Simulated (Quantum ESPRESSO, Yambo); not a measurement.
# Quasiparticle gap of BN (P6_3/mmc) in Yambo, part 3 of 3

Aim: the G0W0 gap of BN (P6_3/mmc) on PBE, step by step.

Quantum ESPRESSO 7.5 and Yambo 5.3.0; PBE and many-body steps on it, plane waves. Known limits of the many-body steps: not at the basis limit; coarse k mesh.

So far. Step 3 (Bands along the symmetry lines): The gap is 4.291 eV, −0.138 eV from the run before at this level. Step 4 (Empty states on the mesh, 6×6×2 mesh, 90 bands): On this mesh the gap is 4.314 eV.

## Step 6: Screening and self-energy, 6×6×2 mesh, 90 bands, screening to 163.3 eV

Now the one-shot GW correction: screening in the RPA, then the self-energy of the levels asked for.

This step: G0W0 on PBE, plane waves, norm-conserving pseudopotentials.

gw1.in reads:

```
HF_and_locXC
gw0
dyson
ppa
em1d
rim_cut
RandQpts= 1000000
RandGvec= 1 RL
EXXRLvcs= 72 Ry
VXCRLvcs= 288 Ry
Chimod= "HARTREE"
% BndsRnXp
 1 | 90 |
%
NGsBlkXp= 12 Ry
% LongDrXp
 1 | 1 | 1 |
%
% GbndRnge
 1 | 90 |
%
DysSolver= "n"
ExtendOut
PPAPntXp= 27.21138 eV
% QPkrange
 14 | 14 | 7 | 10 |
 7 | 7 | 7 | 10 |
 1 | 1 | 7 | 10 |
%
```

Command:

```bash
$ OMP_NUM_THREADS=1 mpirun -n 8 yambo -F gw1.in -J gw1 -C gw1 > gw1.log
```

What it wrote:

```text
 Yambo, version 5.3.0

 [02] CORE Variables Setup
 =========================

  [... cell, symmetries and grids as in the set-up ...]

  [02.05] Energies & Occupations
  ==============================

  [X] === General ===
  [X] Electronic Temperature                        :  0.000000  0.000000 [eV K]
  [X] Bosonic    Temperature                        :  0.000000  0.000000 [eV K]
  [X] Finite Temperature mode                       : no
  [X] El. density                                   :  0.44236E+24 [cm-3]
  [X] Fermi Level                                   :  4.698540 [eV]

  [X] === Gaps and Widths ===
  [X] Conduction Band Min                           :  4.314168 [eV]
  [X] Valence Band Max                              :  0.000000 [eV]
  [X] Filled Bands                                  :   8
  [X] Empty Bands                                   :    9   90
  [X] Direct Gap                                    :  4.669583 [eV]
  [X] Direct Gap localized at k                     :  14
  [X] Indirect Gap                                  :  4.314168 [eV]
  [X] Indirect Gap between kpts                     :  14   7
  [X] Last valence band width                       :  3.190979 [eV]
  [X] 1st conduction band width                     :  3.840423 [eV]

 [03] Transferred momenta grid and indexing
 ==========================================

 IBZ Q-points                                      :  14
 BZ  Q-points                                      :   72

 K/Q-points units:
 rlu = crystal or reduced units; cc = cartesian coordinates; iku = interal k-units

 Q [ 1]         [rlu]:  0.000000  0.000000  0.000000
 Q [ 2]         [rlu]:  0.000000  0.000000 -0.500000
 Q [ 3]         [rlu]:  0.45246E-17  0.16667       0.0000
 Q [ 4]         [rlu]:  0.45246E-17  0.16667     -0.50000
 Q [ 5]         [rlu]:  0.90491E-17  0.33333       0.0000
 Q [ 6]         [rlu]:  0.90491E-17  0.33333     -0.50000
 Q [ 7]         [rlu]: -0.13574E-16 -0.50000       0.0000
 Q [ 8]         [rlu]: -0.13574E-16 -0.50000     -0.50000
 Q [ 9]         [rlu]:  0.166667  0.166667  0.000000
 Q [10]         [rlu]:  0.166667  0.166667 -0.500000
 Q [11]         [rlu]:  0.166667  0.333333  0.000000
 Q [12]         [rlu]:  0.166667  0.333333 -0.500000
 Q [13]         [rlu]:  0.333333  0.333333  0.000000
 Q [14]         [rlu]:  0.333333  0.333333 -0.500000

 [04] Coloumb potential Random Integration (RIM)
 ===============================================

  [04.01] RIM initialization
  ==========================

  * Diagonal components only detected *

  8 x (sBL volume)        :  0.112915 [a.u.]
  sBZ random points       :  1000000
  Points outside the sBZ  :   7981908
  RL volume               :  1.016236 [a.u.]
  Integrated volume       :  1.018540 [a.u.]

  [04.02] RIM integrals
  =====================

  Gamma point sphere radius             :  0.087673 [a.u.]
  Points outside the sphere             :   800056
  [Int_sBZ(q=0) 1/q^2]*(Vol_sBZ)^(-1/3) =:  7.718302
                                 should be <:  7.795600

  Summary of Coulomb integrals for non-metallic bands |Q|[au] RIM/Bare

  Q [1] 0.100000E-4 0.990085 * Q [2] 0.249574 1.075393
  Q [3] 0.255544 1.053879 * Q [4] 0.357197 1.052688
  Q [9] 0.442616 1.021893 * Q [10] 0.508130 1.021750
  Q [5] 0.511089 1.016956 * Q [6] 0.568770 1.016958
  Q [11] 0.676107 1.010896 * Q [12] 0.720700 1.010784
  Q [7] 0.766633 1.008740 * Q [8] 0.806234 1.008615
  Q [13] 0.885232 1.007388 * Q [14] 0.919741 1.007309

 [05] Dipoles
 ============

  [05.01] Setup: observables and procedures
  =========================================

 [06] Dynamic Dielectric Matrix (PPA)
 ====================================

 [SLK-Inversion]  Pools        :  2
 [SLK-Inversion]  BLACS grid   :  2  2

 [WR./gw1//ndb.pp]---------------------------------------------------------------
  Brillouin Zone Q/K grids (IBZ/BZ)                :   14   72   14   72
  RL vectors                                       :   3391 [WF]
  Coulomb cutoff potential                         : none
  Electronic Temperature                           :  0.000000 [K]
  Bosonic    Temperature                           :  0.000000 [K]
  PPA    diel. fun.  energies                      : Perdew, Burke & Ernzerhof(X)+Perdew, Burke & Ernzerhof(C)
  wavefunctions                                    : Perdew, Burke & Ernzerhof(X)+Perdew, Burke & Ernzerhof(C)
  Global Gauge                                     : length
  X matrix size                                    :  189
  X band range                                     :    1   90
  X e/h energy range                               : -1.000000 -1.000000 [eV]
  X Time ordering                                  : R
  X Hxc Kernel                                     : HARTREE
  X Drude frequency                                :  0.000000  0.000000
  X poles                                          :  100.0000 [o/o]
  RL vectors in the sum                            :   3391
  [r,Vnl] included                                 : yes
  Field direction                                  :  0.577350E-5  0.577350E-5  0.577350E-5
  BZ energy Double Grid                            : no
  BZ energy DbGd points                            : 0
  BZ Q point size factor                           : -1.000000
  X Optical Averaged directions                    : none

 [07] Local Exchange-Correlation + Non-Local Fock
 ================================================

 [VXC] Plane waves :  20149
 [EXS] Plane waves :  2483

 QP @ state[ 1 ] K range:  1  1
 QP @ state[ 1 ] b range:   7  10
 QP @ state[ 2 ] K range:   7   7
 QP @ state[ 2 ] b range:   7  10
 QP @ state[ 3 ] K range:  14  14
 QP @ state[ 3 ] b range:   7  10

 [xc] Functional : Perdew, Burke & Ernzerhof(X)+Perdew, Burke & Ernzerhof(C)
 [xc] LIBXC used to calculate xc functional
  PP Number of Atomic Species                      :  2
  NLCC RL compoments                               :  20149
  PP Number of Atomic Species                      :  2
  NLCC RL compoments                               :  20149

 [xc] E_xc :  -7.384421 [Ha]
      E_xc :  -14.76884 [Ry]

  Local XC kind (lXC) : Perdew, Burke & Ernzerhof(X)+Perdew, Burke & Ernzerhof(C)
  Non-Local XC kind (nlXC) : Hartree-Fock

  Corrections @ K [1] :  [eV]
 <7|nlXC|7> = -22.66614 -0.12283E-16 <7|lXC|7> = -18.42829  0.37763E-15
 <8|nlXC|8> = -22.66610  0.16423E-16 <8|lXC|8> = -18.42829 -0.37763E-15
 <9|nlXC|9> = -4.450486 -0.10194E-18 <9|lXC|9> = -8.606222  0.37763E-15
 <10|nlXC|10> = -7.111861 -0.18262E-17 <10|lXC|10> = -13.67039  0.18882E-15

  Corrections @ K [7] :  [eV]
 <7|nlXC|7> = -18.53789 -0.15402E-16 <7|lXC|7> = -14.85874 -0.94408E-16
 <8|nlXC|8> = -19.83873 -0.25561E-16 <8|lXC|8> = -16.38987 -0.14161E-15
 <9|nlXC|9> = -5.384301 -0.14799E-17 <9|lXC|9> = -10.29200  0.14161E-15
 <10|nlXC|10> = -7.002052  0.13096E-17 <10|lXC|10> = -12.48725 -0.73757E-17

  Corrections @ K [14] :  [eV]
 <7|nlXC|7> = -19.84844 -0.10726E-16 <7|lXC|7> = -16.63093  0.94408E-16
 <8|nlXC|8> = -19.84799 -0.28938E-17 <8|lXC|8> = -16.63093 -0.37763E-15
 <9|nlXC|9> = -5.650221  0.88292E-18 <9|lXC|9> = -10.92031 -0.11580E-15
 <10|nlXC|10> = -5.649610  0.43360E-17 <10|lXC|10> = -10.92031 -0.94408E-16

  [07.01] Hartree-Fock occupations report
  =======================================

  [Hartree-Fock] === General ===
  [Hartree-Fock] Electronic Temperature             :  0.000000  0.000000 [eV K]
  [Hartree-Fock] Bosonic    Temperature             :  0.000000  0.000000 [eV K]
  [Hartree-Fock] Finite Temperature mode            : no
  [Hartree-Fock] El. density                        :  0.44236E+24 [cm-3]
  [Hartree-Fock] Fermi Level                        :  4.698540 [eV]

  [Hartree-Fock] === Gaps and Widths ===
  [Hartree-Fock] Conduction Band Min                :  4.771949 [eV]
  [Hartree-Fock] Valence Band Max                   : -0.076747 [eV]
  [Hartree-Fock] Filled Bands                       :   8
  [Hartree-Fock] Empty Bands                        :    9   90
  [Hartree-Fock] Direct Gap                         :  4.953954 [eV]
  [Hartree-Fock] Direct Gap localized at k          :  13
  [Hartree-Fock] Indirect Gap                       :  4.848696 [eV]
  [Hartree-Fock] Indirect Gap between kpts          :  13   8
  [Hartree-Fock] Last valence band width            :  5.467195 [eV]
  [Hartree-Fock] 1st conduction band width          :  5.167728 [eV]

 [08] Dyson equation: Newton solver
 ==================================

  [08.01] G0W0 (W PPA)
  ====================

  [  GW  ] Bands range     :    1   90
  [GW/PPA] G damping       :  0.100000 [eV]

  QP @ state[ 1 ] K range:  1  1
  QP @ state[ 1 ] b range:   7  10
  QP @ state[ 2 ] K range:   7   7
  QP @ state[ 2 ] b range:   7  10
  QP @ state[ 3 ] K range:  14  14
  QP @ state[ 3 ] b range:   7  10

   Sc/G bands                                       :    1   90
   Sc/G damping                                     :  0.100000 ev
   Sc bands terminator                              : no
   Sx RL components                                 :  2483

   QP @ state[ 1 ] K range                          :  1  1
   QP @ state[ 1 ] b range                          :   7  10
   QP @ state[ 2 ] K range                          :   7   7
   QP @ state[ 2 ] b range                          :   7  10
   QP @ state[ 3 ] K range                          :  14  14
   QP @ state[ 3 ] b range                          :   7  10
   GF energies kind                                 : Perdew, Burke & Ernzerhof(X)+Perdew, Burke & Ernzerhof(C)
   GF WF`s kind                                     : Perdew, Burke & Ernzerhof(X)+Perdew, Burke & Ernzerhof(C)
   Xs energies kind                                 : Perdew, Burke & Ernzerhof(X)+Perdew, Burke & Ernzerhof(C)
   Xs WF`s kind                                     : Perdew, Burke & Ernzerhof(X)+Perdew, Burke & Ernzerhof(C)

 [11] Game Over & Game summary
```

This step gave:

| Property | Result |
| --- | --- |
| G0W0 gap on the points computed | 5.636 eV |
| starting gap on the mesh | 4.314 eV |
| k of the valence top | 0.3333, 0.3333, -0.5 |
| k of the conduction bottom | 0, -0.5, 0 |
| least direct G0W0 gap on the computed points | 6.119 eV |
| Z at the valence top | 0.8067 |
| Z at the conduction bottom | 0.8403 |

The gap on the mesh goes from 4.31 eV to 5.64 eV, a correction of +1.32 eV. The start differs from the 4.43 eV found before because the two sample other k points.

Limits: finite bands, cutoff and mesh; coarse k mesh. v1 is the top filled band, c1 the lowest empty one. Levels before and after the correction, in eV, zero at the valence-band top of each column:

|  | conduction bottom | valence top |
| --- | --- | --- |
| Kohn-Sham | 4.31 | 0.00 |
| G0W0 | 5.64 | 0.00 |

|  | level | energy (eV) |
| --- | --- | --- |
| Kohn-Sham | (0 -0.5 0) v2 | -1.427 |
| Kohn-Sham | (0 -0.5 0) v1 | -0.436 |
| Kohn-Sham | (0 -0.5 0) c1 | 4.314 |
| Kohn-Sham | (0 -0.5 0) c2 | 5.659 |
| Kohn-Sham | (0.333 0.333 -0.5) v2-v1 | 0.000 |
| Kohn-Sham | (0.333 0.333 -0.5) c1-c2 | 4.670 |
| G0W0 | (0 -0.5 0) v2 | -1.715 |
| G0W0 | (0 -0.5 0) v1 | -0.509 |
| G0W0 | (0 -0.5 0) c1 | 5.636 |
| G0W0 | (0 -0.5 0) c2 | 7.332 |
| G0W0 | (0.333 0.333 -0.5) v2-v1 | 0.000 |
| G0W0 | (0.333 0.333 -0.5) c1-c2 | 6.119 |

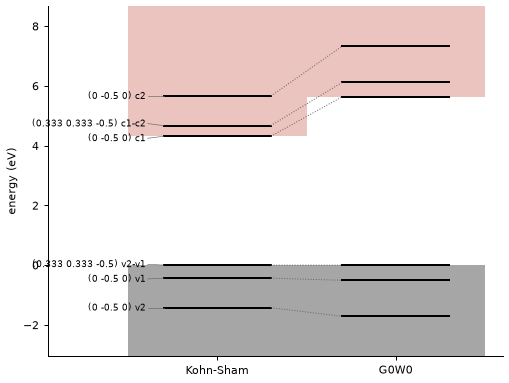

Levels before and after the correction. Shaded: valence and conduction bands.

## Step 7: Where the time went

Times are wall times on the hardware named with each run, good to a factor of about two.

| step | time | memory (GiB) |
| --- | --- | --- |
| ground state | 4 s | 0.41 |
| bands along the symmetry lines | 2.9 s | 0.37 |
| empty states on the mesh | 4.1 s | 0.41 |

## Step 8: Results

```yaml
pbe_gap: 4.29 eV, indirect
g0w0_gap_on_the_mesh: 5.64 eV
g0w0_gap_over_the_zone_rigid_shift: 5.61 eV
gw_settings: 6×6×2 mesh, 90 bands, screening to 163.3 eV, Godby-Needs plasmon pole
known_limits: not at the basis limit; coarse k mesh
```

G0W0 moves the gap on the mesh from 4.31 eV to 5.64 eV (+1.32 eV), with Z of 0.81 and 0.84 at the edges. The mesh misses the band edges by 0.02 eV in all; a rigid shift gives 5.61 eV for the zone. Only 3 of the mesh's irreducible points were corrected, so a valley elsewhere could overtake. The dearest step here is «screening and self-energy». Against experiment, by G0W0@PBE: the direct gap of 6.12 eV lies +0.14 eV from the measured 5.98 eV (exciton, quoted 2008). An exciton line or allowed optical edge lies below the quasiparticle gap by the binding energy; a forbidden edge can push the onset above it. The calculation has static nuclei and no excitons; a measured gap holds zero-point and thermal motion, which mostly lowers it. Bands and cutoff are finite, so the gap is not at the basis limit. The miss can reach some tenths of an eV and take either sign; the mesh is an error of its own. In the G0W0 run levels were corrected at 3 k points alone, so a gap called «on the mesh» is the least over those, and an edge elsewhere would be missed. The 6×6×2 mesh is coarse for this cell, which bears on the long-range parts of exchange and screening.

[Paths, hosts, dates, memory and timing lines, banners, echoed tables and standing remarks are left out of the program output.]

[Logs are printed without paths, hosts, clocks, repeated set-up lines and the standing remarks that a program may print on its own settings, such as how far it seeks lower states.]

[Runs of the session that timed out or met a known fault of the program may be left out.]

[Hosts, paths, dates, database ids (printed as entryN), source tags and the programs' standing remarks are cut or masked in the printed files.]
